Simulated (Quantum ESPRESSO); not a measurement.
**LiBr (Fm-3m): zone-centre phonons**

Which modes does LiBr (Fm-3m) have at the zone centre?

Main program and level: Quantum ESPRESSO 7.5; DFT LDA, scalar-relativistic, plane waves, PseudoDojo norm-conserving pseudopotentials.

**1. The structure**

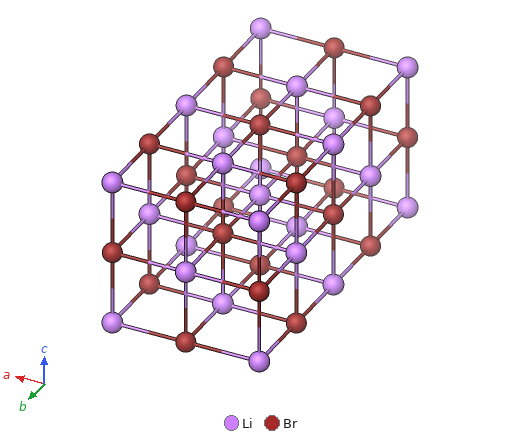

Start, viewed from a free direction; lithium purple, bromine red. 1×2×1 cells are drawn. This picture shows the conventional cell, with its axes. Some periodic images of atoms are drawn too.

**2. A first look**

A cheap run with smearing and empty bands tells whether the crystal has a gap, which decides between fixed occupations and smearing later on.

The input, probe.in:

```
&CONTROL
  calculation = 'scf'
  prefix      = 'x'
  outdir      = './tmp'
  pseudo_dir  = './pseudo'
  tprnfor     = .true.
  tstress     = .true.
  verbosity   = 'high'
/
&SYSTEM
  ibrav       = 0
  nat         = 2
  ntyp        = 2
  ecutwfc     = 74.0
  occupations = 'smearing'
  smearing    = 'gaussian'
  degauss     = 0.01
/
&ELECTRONS
  conv_thr         = 1.0d-07
  mixing_beta      = 0.7
  electron_maxstep = 100
/
ATOMIC_SPECIES
 Li      6.9400  Li.upf
 Br     79.9040  Br.upf
CELL_PARAMETERS angstrom
     0.000000000    2.750650000    2.750650000
     2.750650000    0.000000000    2.750650000
     2.750650000    2.750650000    0.000000000
ATOMIC_POSITIONS crystal
 Li     0.000000000   0.000000000   0.000000000
 Br     0.500000000   0.500000000   0.500000000
K_POINTS automatic
 6 6 6 0 0 0
```

Command:

```
$ OMP_NUM_THREADS=1 mpirun -n 4 pw.x -nk 4 -in probe.in > probe.out
```

Log:

```text
[banners, grids, parts of the stress and lines that vanish by symmetry left out]
Program PWSCF v.7.5
     Message from routine setup:
     using ibrav=0 with symmetry is DISCOURAGED, use correct ibrav instead
[...]
kinetic-energy cutoff     =      74.0000  Ry
     charge density cutoff     =     296.0000  Ry
     scf convergence threshold =      1.0E-07
[...]
Exchange-correlation= SLA  PW   NOGX NOGC
                           (   1   4   0   0   0   0   0)
[...]
48 Sym. Ops., with inversion, found
[...]
(     0          1          0      )
                  (     0          0          1      )
[...]
( -0.0000000  1.0000000  0.0000000 )
                  ( -0.0000000  0.0000000  1.0000000 )
[...]
(     1          0         -1      )
                  (     0          0         -1      )
[...]
(  0.0000000 -1.0000000 -0.0000000 )
[...]
(    -1          1          0      )
                  (     0          1         -1      )
[...]
( -1.0000000  0.0000000 -0.0000000 )
                  ( -0.0000000  1.0000000 -0.0000000 )
[...]
number of k points=    16  Gaussian smearing, width (Ry)=  0.0100
[...]
End of self-consistent calculation
[...]
the Fermi energy is     4.3652 ev
!    total energy              =     -46.02896098 Ry
[...]
convergence has been achieved in   5 iterations
[...]
atom    1 type  1   force =     0.00000000   -0.00000000    0.00000000
     atom    2 type  2   force =     0.00000000    0.00000000   -0.00000000
[...]
Total force =     0.000000     Total SCF correction =     0.000000
[...]
total   stress  (Ry/bohr**3)                   (kbar)     P=      -28.35
[...]
XML data file, charge density, pseudopotentials, collected wavefunctions

   JOB DONE.
```

Elapsed: 2.1 s, on 4 MPI ranks of Intel Xeon Platinum 8559C (Emerald Rapids), shared host.

This step gave:

* volume per atom: 20.81 Å³
* pressure: -2.835 GPa
* gap on the k-mesh: 4.643 eV

A gap of 4.6 eV opens on this mesh, so the crystal is taken as an insulator; the start stands at -2.8 GPa.

**3. Relaxation**

The relaxation runs at a cutoff a fifth above that of the response, since stress converges more slowly with the basis than frequencies do. Forces and stress are brought to rest with tight thresholds.

The input, relax.in:

```
&CONTROL
  calculation   = 'vc-relax'
  prefix        = 'x'
  outdir        = './tmp'
  pseudo_dir    = './pseudo'
  tprnfor       = .true.
  tstress       = .true.
  forc_conv_thr = 2.0d-05
  etot_conv_thr = 1.0d-07
  nstep         = 40
/
&SYSTEM
  ibrav       = 0
  nat         = 2
  ntyp        = 2
  ecutwfc     = 89
  occupations = 'fixed'
  nbnd        = 7
/
&ELECTRONS
  conv_thr         = 1.0d-11
  mixing_beta      = 0.7
  electron_maxstep = 100
/
&IONS
/
&CELL
  press_conv_thr = 0.2
/
ATOMIC_SPECIES
 Li      6.9400  Li.upf
 Br     79.9040  Br.upf
CELL_PARAMETERS angstrom
     0.000000000    2.750650000    2.750650000
     2.750650000    0.000000000    2.750650000
     2.750650000    2.750650000    0.000000000
ATOMIC_POSITIONS crystal
 Li     0.000000000   0.000000000   0.000000000
 Br     0.500000000   0.500000000   0.500000000
K_POINTS automatic
 6 6 6 0 0 0
```

Command:

```
$ OMP_NUM_THREADS=1 mpirun -n 4 pw.x -nk 4 -in relax.in > relax.out
```

Log:

```text
[banners, grids, parts of the stress and lines that vanish by symmetry left out]
[banner, memory and clock lines left out]
Program PWSCF v.7.5

[...]
kinetic-energy cutoff     =      89.0000  Ry
     charge density cutoff     =     356.0000  Ry
     scf convergence threshold =      1.0E-11
[...]
energy convergence thresh.=      1.0E-07
     force convergence thresh. =      2.0E-05
     press convergence thresh. =      2.0E-01
     Exchange-correlation= SLA  PW   NOGX NOGC
                           (   1   4   0   0   0   0   0)
[...]
48 Sym. Ops., with inversion, found
[...]
number of k points=    16
[...]
End of self-consistent calculation
[...]
highest occupied, lowest unoccupied level (ev):     1.7657    6.4097
!    total energy              =     -46.02897389 Ry
[...]
convergence has been achieved in   8 iterations
[...]
atom    1 type  1   force =     0.00000000    0.00000000    0.00000000
     atom    2 type  2   force =     0.00000000    0.00000000   -0.00000000
     Total force =     0.000000     Total SCF correction =     0.000000
[...]
total   stress  (Ry/bohr**3)                   (kbar)     P=      -27.98
[...]
number of bfgs steps    =   0
[...]
CELL_PARAMETERS (angstrom)
[...]
ATOMIC_POSITIONS (crystal)
Li               0.0000000000        0.0000000000        0.0000000000
Br               0.5000000000        0.5000000000        0.5000000000
[...]
New effective cutoffs (rho, wfc):  358.46   89.85
[...]
End of self-consistent calculation
[...]
highest occupied, lowest unoccupied level (ev):     1.8905    6.5971
!    total energy              =     -46.02969260 Ry
[...]
convergence has been achieved in   5 iterations
[...]
atom    1 type  1   force =    -0.00000000   -0.00000000    0.00000000
     atom    2 type  2   force =     0.00000000    0.00000000   -0.00000000
     Total force =     0.000000     Total SCF correction =     0.000000
[...]
total   stress  (Ry/bohr**3)                   (kbar)     P=      -24.99
[...]
number of bfgs steps    =   1
[...]
WARNING: bfgs curvature condition failed, Theta= 0.904
[...]
CELL_PARAMETERS (angstrom)
[...]
ATOMIC_POSITIONS (crystal)
Li               0.0000000000        0.0000000000       -0.0000000000
Br               0.5000000000        0.5000000000        0.5000000000
[...]
New effective cutoffs (rho, wfc):  363.65   91.15
[...]
End of self-consistent calculation
[...]
highest occupied, lowest unoccupied level (ev):     2.0830    6.8873
!    total energy              =     -46.03059984 Ry
[...]
convergence has been achieved in   6 iterations
[...]
atom    1 type  1   force =     0.00000000   -0.00000000    0.00000000
     atom    2 type  2   force =    -0.00000000    0.00000000   -0.00000000
     Total force =     0.000000     Total SCF correction =     0.000000
[...]
total   stress  (Ry/bohr**3)                   (kbar)     P=      -20.06
[...]
number of bfgs steps    =   2
[...]
CELL_PARAMETERS (angstrom)
[...]
ATOMIC_POSITIONS (crystal)
[...]
New effective cutoffs (rho, wfc):  371.66   93.16
[...]
End of self-consistent calculation
[...]
Total force =     0.000000     Total SCF correction =     0.000000
[...]
total   stress  (Ry/bohr**3)                   (kbar)     P=      -11.54
[...]
number of bfgs steps    =   3
[...]
CELL_PARAMETERS (angstrom)
[...]
ATOMIC_POSITIONS (crystal)
[...]
New effective cutoffs (rho, wfc):  382.36   95.84
[...]
End of self-consistent calculation
[...]
highest occupied, lowest unoccupied level (ev):     2.7949    7.9707
!    total energy              =     -46.03192805 Ry
[...]
convergence has been achieved in   7 iterations
[...]
atom    1 type  1   force =     0.00000000   -0.00000000    0.00000000
     atom    2 type  2   force =     0.00000000    0.00000000    0.00000000
     Total force =     0.000000     Total SCF correction =     0.000000
[...]
total   stress  (Ry/bohr**3)                   (kbar)     P=        1.68
[...]
number of bfgs steps    =   4
[...]
CELL_PARAMETERS (angstrom)
[...]
ATOMIC_POSITIONS (crystal)
[...]
New effective cutoffs (rho, wfc):  381.00   95.50
[...]
End of self-consistent calculation
[...]
highest occupied, lowest unoccupied level (ev):     2.7424    7.8903
!    total energy              =     -46.03193518 Ry
[...]
convergence has been achieved in   5 iterations
[...]
atom    1 type  1   force =     0.00000000   -0.00000000    0.00000000
     atom    2 type  2   force =    -0.00000000    0.00000000   -0.00000000
     Total force =     0.000000     Total SCF correction =     0.000000
[...]
total   stress  (Ry/bohr**3)                   (kbar)     P=       -0.11
[...]
number of bfgs steps    =   5
[...]
CELL_PARAMETERS (angstrom)
[...]
ATOMIC_POSITIONS (crystal)
[...]
New effective cutoffs (rho, wfc):  381.09   95.52
[...]
End of self-consistent calculation
[...]
highest occupied, lowest unoccupied level (ev):     2.7456    7.8953
!    total energy              =     -46.03193521 Ry
[...]
convergence has been achieved in   4 iterations
[...]
atom    1 type  1   force =    -0.00000000   -0.00000000    0.00000000
     atom    2 type  2   force =    -0.00000000   -0.00000000    0.00000000
     Total force =     0.000000     Total SCF correction =     0.000000
[...]
total   stress  (Ry/bohr**3)                   (kbar)     P=       -0.00
[...]
bfgs converged in   7 scf cycles and   6 bfgs steps
[...]
End of BFGS Geometry Optimization
     Final enthalpy           =     -46.0319352103 Ry
     File ./tmp/x.bfgs deleted, as requested
[...]
CELL_PARAMETERS (angstrom)
[...]
ATOMIC_POSITIONS (crystal)
Li              -0.0000000000        0.0000000000       -0.0000000000
Br               0.5000000000        0.5000000000        0.5000000000
[...]
Final scf calculation at the relaxed structure.
[...]
kinetic-energy cutoff     =      89.0000  Ry
     charge density cutoff     =     356.0000  Ry
     scf convergence threshold =      1.0E-13
[...]
press convergence thresh. =      2.0E-01
     Exchange-correlation= SLA  PW   NOGX NOGC
                           (   1   4   0   0   0   0   0)
[...]
48 Sym. Ops., with inversion, found
[...]
number of k points=    16
[...]
c_bands:  1 eigenvalues not converged
[...]
End of self-consistent calculation
[...]
highest occupied, lowest unoccupied level (ev):     2.7456    7.8953
!    total energy              =     -46.03193093 Ry
[...]
convergence has been achieved in   9 iterations
[...]
atom    1 type  1   force =    -0.00000000   -0.00000000    0.00000000
     atom    2 type  2   force =     0.00000000   -0.00000000    0.00000000
     Total force =     0.000000     Total SCF correction =     0.000000
[...]
total   stress  (Ry/bohr**3)                   (kbar)     P=       -0.01
[...]
XML data file, charge density, pseudopotentials, collected wavefunctions
```

Wall time 10 s (4 MPI ranks); 40 s of CPU time.

Step by step:

| step | energy less that of the first step (eV) | largest force (eV/Å) | pressure (GPa) | volume (Å³) |
| --- | --- | --- | --- | --- |
| 1 | 0.0000 | 0.0000 | -2.80 | 41.62 |
| 2 | -0.0098 | 0.0000 | -2.50 | 41.03 |
| 3 | -0.0221 | 0.0000 | -2.01 | 40.16 |
| 4 | -0.0350 | 0.0000 | -1.15 | 38.87 |
| 5 | -0.0402 | 0.0000 | 0.17 | 37.25 |
| 6 | -0.0403 | 0.0000 | -0.01 | 37.44 |
| 7 | -0.0403 | 0.0000 | 0.00 | 37.43 |
| 8 | -0.0402 | 0.0000 | 0.00 | 37.43 |

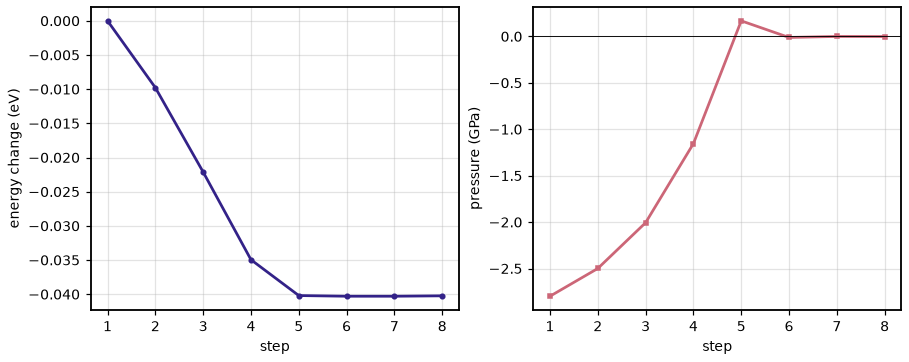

Energy and pressure along the relaxation.

| conventional cell, symmetrised | before | after | change |
| --- | --- | --- | --- |
| a (Å) | 5.501 | 5.310 | -3.5 % |
| b (Å) | 5.501 | 5.310 | -3.5 % |
| c (Å) | 5.501 | 5.310 | -3.5 % |
| volume (Å³/atom) | 20.81 | 18.72 | -10.1 % |

Final coordinates:

```xyz
2
Lattice="0.0000 2.6550 2.6550 2.6550 0.0000 2.6550 2.6550 2.6550 0.0000" Properties=species:S:1:pos:R:3 pbc="T T T"
Li    0.0000    0.0000    0.0000
Br    2.6550    2.6550    2.6550
```

The last row of the table of steps is pw.x's closing run on a basis chosen anew for the final cell, so its energy can jump.

This step gave:

```yaml
volume_per_atom: 18.72 Å³
pressure: -0.001 GPa
gap_on_the_k_mesh: 5.150 eV
```

The volume changes by -10.1 % from the cell with which this run began.

**4. Self-consistent run for the response**

Perturbation theory inherits every error of the wavefunctions, so the threshold is set near the limit of the arithmetic. With a gap, occupations are fixed, which also allows the response to an electric field.

The input, scf.in:

```
&CONTROL
  calculation = 'scf'
  prefix      = 'x'
  outdir      = './tmp'
  pseudo_dir  = './pseudo'
  tprnfor     = .true.
  tstress     = .true.
/
&SYSTEM
  ibrav       = 0
  nat         = 2
  ntyp        = 2
  ecutwfc     = 74.0
  occupations = 'fixed'
  nbnd        = 7
/
&ELECTRONS
  conv_thr         = 1.0d-12
  mixing_beta      = 0.7
  electron_maxstep = 100
/
ATOMIC_SPECIES
 Li      6.9400  Li.upf
 Br     79.9040  Br.upf
CELL_PARAMETERS angstrom
     0.000000000    2.655045218    2.655045218
     2.655045218    0.000000000    2.655045218
     2.655045218    2.655045218    0.000000000
ATOMIC_POSITIONS crystal
 Li     0.000000000   0.000000000   0.000000000
 Br     0.500000000   0.500000000   0.500000000
K_POINTS automatic
 6 6 6 0 0 0
```

Command:

```
$ OMP_NUM_THREADS=1 mpirun -n 4 pw.x -nk 4 -in scf.in > scf.out
```

Log:

```text
[banners, grids, parts of the stress and lines that vanish by symmetry left out]
[banner, memory and clock lines left out]
Program PWSCF v.7.5

[...]
kinetic-energy cutoff     =      74.0000  Ry
     charge density cutoff     =     296.0000  Ry
     scf convergence threshold =      1.0E-12
[...]
Exchange-correlation= SLA  PW   NOGX NOGC
                           (   1   4   0   0   0   0   0)
[...]
48 Sym. Ops., with inversion, found
[...]
number of k points=    16
[...]
End of self-consistent calculation
[...]
highest occupied, lowest unoccupied level (ev):     2.7457    7.8953
!    total energy              =     -46.03191777 Ry
[...]
convergence has been achieved in   8 iterations
[...]
atom    1 type  1   force =     0.00000000    0.00000000    0.00000000
     atom    2 type  2   force =     0.00000000   -0.00000000   -0.00000000
     Total force =     0.000000     Total SCF correction =     0.000000
[...]
total   stress  (Ry/bohr**3)                   (kbar)     P=       -0.10
[...]
XML data file, charge density, pseudopotentials, collected wavefunctions
```

Wall time 2.3 s (4 MPI ranks); 8.2 s of CPU time.

This step gave:

```yaml
pressure: -0.01 GPa
```

The cell stands at -0.01 GPa, close enough for phonons.

[end of part 1 of 2]

[Host names and launcher messages were left out of these logs when they were recorded.]

[Logs are printed without paths, hosts, clocks, repeated set-up lines and the standing remarks that a program may print on its own settings, such as how far it seeks lower states.]

[Hosts, paths, dates, database ids (printed as entryN), source tags and the programs' standing remarks are cut or masked in the printed files.]
